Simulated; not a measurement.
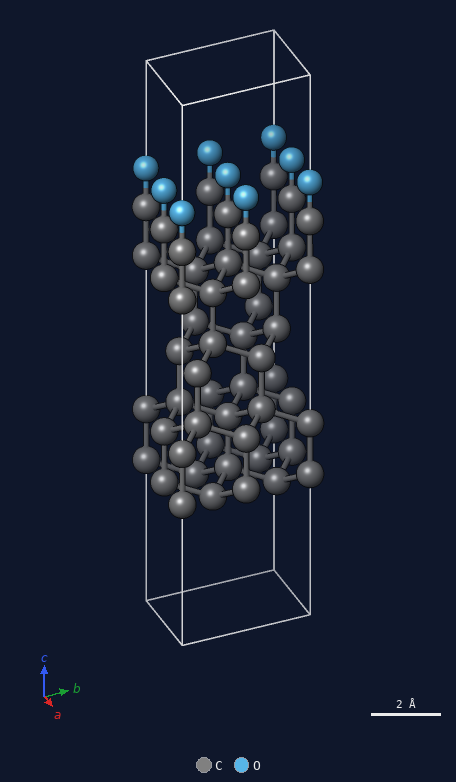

**Figure 1.** The structure (ball-and-stick view of the 2 × 2 repeat of the cell, with the vacuum cut short, seen slightly off an axis). An atom can appear more than once, as a periodic image.

## C$_{9}$O: single-point calculation

System: C$_{9}$O (slab, 10 atoms in the cell).
Method: DFT, r2SCAN, plane waves, PAW, no spin polarisation.

The structure derives from an entry of the Crystallography Open Database. Figures and captions count atoms from 1; the log counts them from 0 in places.

## What the program printed
```
Engine: dft, x86_64-unknown-linux-gnu
Pseudopotentials: kind: paw
Pseudopotential: C, paw, valence charge 4, recommended cutoff 500 eV (meta_gga), C.paw
Pseudopotential: O, paw, valence charge 6, recommended cutoff 500 eV (meta_gga), O.paw
Functional definition: r2SCAN
  parameter k0 = 0.174
  parameter k1 = 0.065
  parameter a1 = 4.9479
  exchange = r2scan_x(k0 = k0, k1 = k1, a1 = a1)
  correlation = r2scan_c
Crystal: 10 atoms, lattice volume = 146.663 Å³
Basis set: ecut = 500 eV, 3739 PW (Γ), exchange–correlation on 80×80×800 points (64 copies of the dense FFT grid, shifted against one another)
Bands: 31, of which v1, the nominal top of the filled ones, is band 21 counted from 1 (20 counted from 0)
Symmetry: 2 space group operations
Space group: Cm (ITA 8), of the structure as read, at distance tolerance 5.3e-5 Å
k-points: 43 of 144 (time reversal used)
Non-local potential: C, projectors of the file, l = 0: 2, l = 1: 2, l = 2: 1
Non-local potential: O, projectors of the file, l = 0: 2, l = 1: 2, l = 2: 1
PAW form: soft (Blöchl's): semilocal exchange-correlation on the pseudo side does not see the compensation charge
PAW frozen core: C, regenerated for the run's functional (the file was generated under x = pbe(κ = 0.804, μ = 0.2195149727645171), c = pbe(β = 0.06672455060314922))
PAW frozen core: O, regenerated for the run's functional (the file was generated under x = pbe(κ = 0.804, μ = 0.2195149727645171), c = pbe(β = 0.06672455060314922))
PAW one-centre angular grid: C, 302 points (default); XC on 239 of its mesh's 2573 points in the sphere
PAW one-centre angular grid: O, 302 points (default); XC on 160 Gauss nodes
Initial density: superposition of atomic densities (neutral atoms: chi_scale 0, normalization atom), corrected by the library's trained network
Initial wavefunctions: pseudopotential atomic-orbital guess
Functional: x = r2scan, c = r2scan; τ floored in thin density (d = 2e-4 eV/Å³)
SCF iter   1: F=—  HF=-2826.904305 eV  |F-HF|=—  |Δ(HF+E_count)|=         —  Δρ=3.64e-2  dr2=4.07e1  dr2_τ=1.84e0  ethr=1.77e-3  p=0.047 e·Å  D=5.79e-2 V/Å  ΔV_dip=-1.55 eV  dr2_dipole=2.25e1  V_vac-E_F(+/−)=5.01/6.57 eV  ⟨swp⟩=8.8  Hψ=8740  notcnv=0  defer=104
efield: sawtooth ramp at fractional position 0.9712 (placed from the atoms, in the widest stretch of the axis that holds none; the zero of the levels goes with the place), width 0.0400; the density the first Hamiltonian is built on has a dipole p = 0.047 e·Å; the dipole correction subtracts the counter field D = 5.79e-2 V/Å, which shifts the + side's vacuum level by -1.55 eV against the − side's; the planar-averaged density in the ramp window peaks in size at 3.2e-5 e/Å³
preconditioner: auto → LDOS  [metal: Δε(μ)=0.004 eV  Ē_g=16.920 eV  σ=0.050 eV  W_gap=0.04  n_scr=18 (ndim 8)  ℏωp=19.9 eV  f_vac=0.542  D(μ)=8.72/eV (n_scr^D=106)  β→1.0]
SCF iter   2: F=—  HF=-2826.511477 eV  |F-HF|=—  |Δ(HF+E_count)|=   3.93e-1  Δρ=2.25e-2  dr2=1.63e1  dr2_τ=5.55e-2  ethr=1.77e-3  p=0.023 e·Å  D=2.81e-2 V/Å  ΔV_dip=-0.75 eV  dr2_dipole=9.01e0  V_vac-E_F(+/−)=5.39/6.15 eV  ⟨swp⟩=3.9  Hψ=2815  notcnv=0  defer=187
SCF iter   3: F=—  HF=-2826.286211 eV  |F-HF|=—  |Δ(HF+E_count)|=   2.25e-1  Δρ=1.67e-2  dr2=6.52e0  dr2_τ=4.88e-2  ethr=1.77e-3  p=-0.051 e·Å  D=-6.31e-2 V/Å  ΔV_dip=1.69 eV  dr2_dipole=3.69e0  V_vac-E_F(+/−)=7.17/5.48 eV  ⟨swp⟩=3.6  Hψ=2383  notcnv=0  defer=187
SCF iter   4: F=—  HF=-2826.243310 eV  |F-HF|=—  |Δ(HF+E_count)|=   4.29e-2  Δρ=6.82e-3  dr2=5.11e-1  dr2_τ=2.01e-3  ethr=1.77e-3  p=-0.039 e·Å  D=-4.82e-2 V/Å  ΔV_dip=1.29 eV  dr2_dipole=2.00e-1  V_vac-E_F(+/−)=6.87/5.58 eV  ⟨swp⟩=1.9  Hψ=1564  notcnv=0  defer=178
SCF iter   5: F=—  HF=-2826.241926 eV  |F-HF|=—  |Δ(HF+E_count)|=   1.38e-3  Δρ=8.73e-3  dr2=1.63e0  dr2_τ=3.25e-3  ethr=1.22e-3  p=-0.046 e·Å  D=-5.64e-2 V/Å  ΔV_dip=1.51 eV  dr2_dipole=9.13e-1  V_vac-E_F(+/−)=6.97/5.45 eV  ⟨swp⟩=1.3  Hψ=1178  notcnv=0  defer=178  recentre
SCF iter   6: F=—  HF=-2826.225699 eV  |F-HF|=—  |Δ(HF+E_count)|=   1.62e-2  Δρ=4.50e-3  dr2=3.51e-1  dr2_τ=4.47e-4  ethr=1.22e-3  p=-0.041 e·Å  D=-5.08e-2 V/Å  ΔV_dip=1.36 eV  dr2_dipole=1.83e-1  V_vac-E_F(+/−)=6.82/5.46 eV  ⟨swp⟩=1.6  Hψ=1383  notcnv=0  defer=166
SCF iter   7: F=—  HF=-2826.218804 eV  |F-HF|=—  |Δ(HF+E_count)|=   6.90e-3  Δρ=2.11e-3  dr2=1.92e-2  dr2_τ=1.87e-4  ethr=8.35e-4  p=-0.035 e·Å  D=-4.27e-2 V/Å  ΔV_dip=1.14 eV  dr2_dipole=3.95e-4  V_vac-E_F(+/−)=6.66/5.51 eV  ⟨swp⟩=1.4  Hψ=1377  notcnv=0  defer=166
SCF iter   8: F=—  HF=-2826.216093 eV  |F-HF|=—  |Δ(HF+E_count)|=   2.71e-3  Δρ=1.01e-3  dr2=4.35e-3  dr2_τ=1.35e-4  ethr=4.58e-5  p=-0.034 e·Å  D=-4.24e-2 V/Å  ΔV_dip=1.14 eV  dr2_dipole=2.60e-4  V_vac-E_F(+/−)=6.70/5.57 eV  ⟨swp⟩=2.0  Hψ=2161  notcnv=0  defer=170
SCF iter   9: F=—  HF=-2826.215988 eV  |F-HF|=—  |Δ(HF+E_count)|=   1.05e-4  Δρ=6.12e-4  dr2=3.02e-3  dr2_τ=1.65e-5  ethr=1.04e-5  p=-0.032 e·Å  D=-4.01e-2 V/Å  ΔV_dip=1.08 eV  dr2_dipole=6.86e-4  V_vac-E_F(+/−)=6.71/5.63 eV  ⟨swp⟩=1.9  Hψ=1283  notcnv=0  defer=170
SCF iter  10: F=—  HF=-2826.216046 eV  |F-HF|=—  |Δ(HF+E_count)|=   5.76e-5  Δρ=4.78e-4  dr2=6.89e-3  dr2_τ=1.37e-5  ethr=7.20e-6  p=-0.030 e·Å  D=-3.65e-2 V/Å  ΔV_dip=0.98 eV  dr2_dipole=3.38e-3  V_vac-E_F(+/−)=6.70/5.72 eV  ⟨swp⟩=2.2  Hψ=1502  notcnv=0  defer=170  recentre
SCF iter  11: F=—  HF=-2826.215998 eV  |F-HF|=—  |Δ(HF+E_count)|=   4.78e-5  Δρ=1.01e-4  dr2=2.93e-4  dr2_τ=9.99e-7  ethr=7.20e-6  p=-0.029 e·Å  D=-3.58e-2 V/Å  ΔV_dip=0.96 eV  dr2_dipole=1.32e-4  V_vac-E_F(+/−)=6.72/5.76 eV  ⟨swp⟩=1.3  Hψ=1205  notcnv=0  defer=166
SCF iter  12: F=—  HF=-2826.216000 eV  |F-HF|=—  |Δ(HF+E_count)|=   1.94e-6  Δρ=4.29e-5  dr2=4.44e-6  dr2_τ=1.72e-7  ethr=6.98e-7  p=-0.029 e·Å  D=-3.56e-2 V/Å  ΔV_dip=0.95 eV  dr2_dipole=6.80e-7  V_vac-E_F(+/−)=6.72/5.76 eV  ⟨swp⟩=1.8  Hψ=1455  notcnv=0  defer=166
SCF iter  13: F=—  HF=-2826.215944 eV  |F-HF|=—  |Δ(HF+E_count)|=   5.64e-5  Δρ=2.55e-5  dr2=1.73e-6  dr2_τ=6.07e-8  ethr=1.06e-8  p=-0.029 e·Å  D=-3.56e-2 V/Å  ΔV_dip=0.96 eV  dr2_dipole=2.18e-7  V_vac-E_F(+/−)=6.72/5.76 eV  ⟨swp⟩=2.1  Hψ=2156  notcnv=0  defer=166
SCF iter  14: F=—  HF=-2826.215943 eV  |F-HF|=—  |Δ(HF+E_count)|=   1.08e-7  Δρ=1.06e-5  dr2=5.25e-7  dr2_τ=1.31e-8  ethr=4.12e-9  p=-0.029 e·Å  D=-3.56e-2 V/Å  ΔV_dip=0.96 eV  dr2_dipole=2.07e-7  V_vac-E_F(+/−)=6.72/5.76 eV  ⟨swp⟩=2.2  Hψ=1803  notcnv=0  defer=166
SCF iter  15: F=-2826.215943 eV  HF=-2826.215943 eV  |F-HF|=6.01e-8  |Δ(HF+E_count)|=   8.67e-8  Δρ=5.45e-6  dr2=9.98e-8  dr2_τ=1.11e-9  ethr=2.38e-10  p=-0.029 e·Å  D=-3.56e-2 V/Å  ΔV_dip=0.95 eV  dr2_dipole=2.93e-8  V_vac-E_F(+/−)=6.72/5.76 eV  ⟨swp⟩=18.7  Hψ=9893  notcnv=0
SCF 1 converged in 15 iterations: F = -2826.215943 eV  dr2 = 9.98e-8
  greatest PAW one-centre occupation: 0.897 electrons in one spin orbital (limit 2), on the O atom at site 9 (counted from 0), in its partial waves of l = 0
```

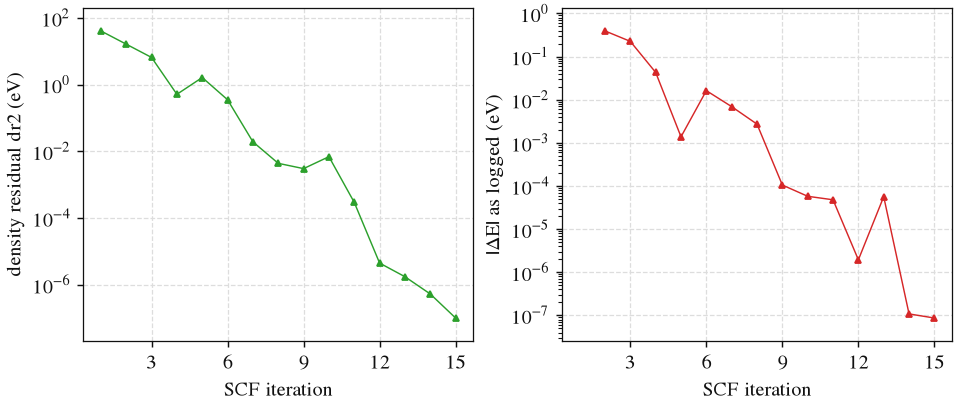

**Figure 2.** Convergence of the self-consistent field: density residual dr2 and size of the energy change against the SCF iteration. The residual falls unevenly and jumps up by a factor of two or more 2 times on the way down.

```
SCF converged after 15 iterations
Free energy (F): -2826.215943 eV
Harris-Foulkes:  -2826.215943 eV  (|F-HF|=6.01e-8)
Internal energy: -2826.203192 eV  (E = F + TS)
E sigma→0 (E₀):  -2826.209568 eV
Entropy (-TS):   -0.012752 eV (-1.275 meV/atom)
Fermi energy:    1.659041 eV
Dipole field:    D = -0.035315 V/Å  (p = -0.028624 e·Å, saw-weighted, corrected)
Work function:   Φ+ = 6.7152 eV   Φ− = 5.7681 eV
Levels:          The Fermi level and band energies are counted from a zero that moves with the ramp; work functions are not
--- Per-component energies (eV) ---
  E_band       = -378.626116
  E_kinetic    = 995.336940
  E_local      = -46925.040588  (includes V_loc(G=0)·N_el)
  E_nonlocal   = 286.066383
  E_hartree    = 23008.214912
  E_xc         = -499.419821
  E_vxc        = -695.426858  (∫ρ·V_xc dr)
  E_paw        = -1065.666135  (= ΣΔE_a)
  E_vpaw       = -94.975391  (= ΣTr[D̂ρ^β])
  E_aug_tail   = 0.001088  (compensation charges beyond the density's cutoff)
  E_vtau       = 38.967229  (kinetic-family band-sum trace: ∫τ·v_τ [+ j·A + Jᵃ·Aᵃ] dr)
  E_efield     = 0.000505  (sawtooth field / dipole correction)
  E_vefield    = -0.022491  (∫n·V_field dr)
  E_ewald      = 21374.558429
  E_core_change = -0.254905  (= ΣΔE_core)
  E_smearing   = -0.012752  (= −TS)
  E_closure    = 0.000000  (closes the sum)
  Σ components = -2826.215943   (vs F -2826.215943, Δ=0.00e0)
--- Forces (eV/Å), atoms counted from 1 ---
  atom   1  C      0.00000000    -0.00091301     4.26865352
  atom   2  C      0.00000000    -0.00052766    -4.86729379
  atom   3  C      0.00000000    -0.00044465     0.78108689
  atom   4  C      0.00000000    -0.02262395    -0.27001088
  atom   5  C     -0.00000000     0.00948916    -0.00349937
  atom   6  C      0.00000000    -0.00055272     0.00472609
  atom   7  C      0.00000000    -0.00602333     0.00744922
  atom   8  C     -0.00000000     0.00363699     0.10102227
  atom   9  C     -0.00000000     0.00570091     0.69197096
  atom  10  O     -0.00000000     0.01225752    -0.71421132
  max |Σ_I F_I| component: 1.06e-4 eV/Å
--- Band table (eV; the first three rows and the last of 43) ---
  k-point 0: bands = ["-24.1518", "-22.4694", "-21.1882", "-19.4874", "-17.1561", "-13.9639", "-10.6712", "-7.9655", "-6.3731", "-3.0459", "-3.0341", "-2.8951", "-2.4042", "-2.4000", "-1.7128", "-1.7089", "-0.8391", "-0.8365", "0.8011", "0.8015", "1.6473", "5.2375", "5.4839", "5.5010", "7.3138", "7.3250", "7.3976", "7.7877", "8.2849", "8.6590", "8.6617"]
  k-point 1: bands = ["-24.0659", "-22.2933", "-21.0140", "-19.3164", "-16.9887", "-13.8183", "-10.5387", "-7.8717", "-6.3117", "-3.8662", "-3.3818", "-3.1493", "-2.8700", "-2.6436", "-2.3876", "-1.9648", "-1.6076", "-1.1196", "-0.0606", "0.5064", "1.7605", "4.6415", "5.6951", "6.0269", "7.2440", "7.6429", "7.6739", "8.1842", "8.4726", "8.5695", "8.8771"]
  k-point 2: bands = ["-23.8246", "-21.7662", "-20.4931", "-18.8062", "-16.4903", "-13.3958", "-10.1644", "-7.6205", "-6.2442", "-5.8167", "-4.9712", "-4.1987", "-3.9075", "-3.4416", "-3.2819", "-2.8201", "-2.4529", "-1.8332", "-1.7866", "-0.2182", "1.7483", "3.8061", "5.9280", "5.9912", "7.3181", "8.0488", "8.3335", "8.4174", "8.5558", "9.1267", "9.3392"]
  k-point 42: bands = ["-22.7209", "-17.8610", "-16.6916", "-15.2007", "-13.3929", "-12.1426", "-11.4362", "-10.6960", "-9.7343", "-9.0333", "-8.6469", "-7.7493", "-7.4045", "-6.6023", "-6.4805", "-6.0208", "-5.5310", "-5.1878", "-4.5617", "-3.6253", "1.5246", "1.6548", "3.5411", "7.5739", "7.9348", "9.3991", "9.9144", "11.0361", "11.6286", "11.7277", "12.2445"]
```

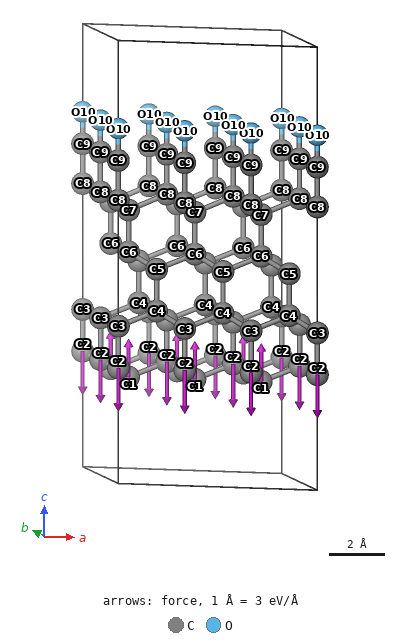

**Figure 3.** Forces on the atoms as pink arrows (ball-and-stick view of the 3 × 2 repeat of the cell, with the vacuum cut short, seen slightly off an axis; atoms are numbered from 1 in the order of the input); the smallest are left out. The largest act on C2 (4.87 eV/Å); C1 (4.27 eV/Å). The geometry is not a stationary point of this energy.

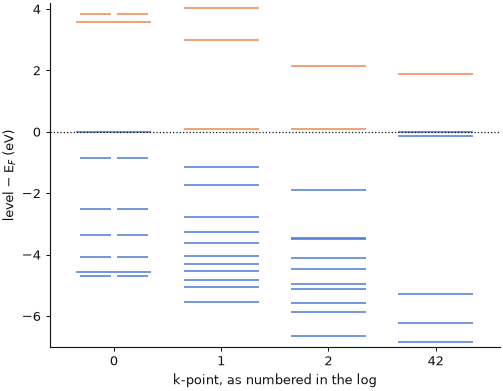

**Figure 4.** Kohn–Sham levels near the Fermi level (dotted) at the few k-points that the log prints; levels within 0.02 eV of each other stand side by side. The system is metallic on the full mesh.

The run was set up as follows.

## The input
```yaml
crystal:
  lattice:
    - [2.5129226041, 0.0, 0.0]
    - [-1.2564613021, 2.1762548129, 0.0]
    - [0.0, 0.0, 26.8183263218]
  atoms:
    - { symbol: C, position: [0.3333333334, 0.6666666667, 0.3169474447] }
    - { symbol: C, position: [0.0, 0.0, 0.3360742229] }
    - { symbol: C, position: [0.0, 0.0, 0.3934545574] }
    - { symbol: C, position: [0.6666666666, 0.3333333333, 0.4125813356] }
    - { symbol: C, position: [0.6660108184, 0.3320216368, 0.4701071739] }
    - { symbol: C, position: [0.3325937609, 0.6651875219, 0.4891900999] }
    - { symbol: C, position: [0.3322843027, 0.6645686054, 0.5466892797] }
    - { symbol: C, position: [-0.0011898598, -0.0023797195, 0.5668449308] }
    - { symbol: C, position: [-0.0020839985, -0.004167997, 0.6216463086] }
    - { symbol: O, position: [-0.0024851651, -0.0049703302, 0.6655373025] }
kpoints:
  mp_grid: { grid: [12, 12, 1] }
hamiltonian:
  xc: r2scan
scf:
  occupations: { method: gaussian, width: 0.05 }
output:
  forces: true
  eigenvalues: true
efield:
  axis: 3
  dipole_correction: true
  ramp_width: 0.04
```

Command:
```bash
dft run input.yaml --threads 2 --pin off --max-ram 5120MiB --backend cpu --events-out ev --progress --plain --runs-dir out
```

## Summary

```tsv
quantity	value
outcome	converged
electrons treated	42
free energy	−2826.2159 eV
Fermi energy	1.659 eV
gap on the k-point mesh	none (metallic)
largest force (length of the vector)	4.867 eV/Å
hardware	2 threads of Intel Xeon @ 2.50GHz (Skylake/Cascade Lake), 16 GiB of memory available, shared host
wall time	22 s (CPU time 43 s)
peak memory	0.78 GiB
```

## Remarks

Settings chosen away from the usual ones: hamiltonian.xc set to r2scan (from pbesol); basis.ecutwfc removed.
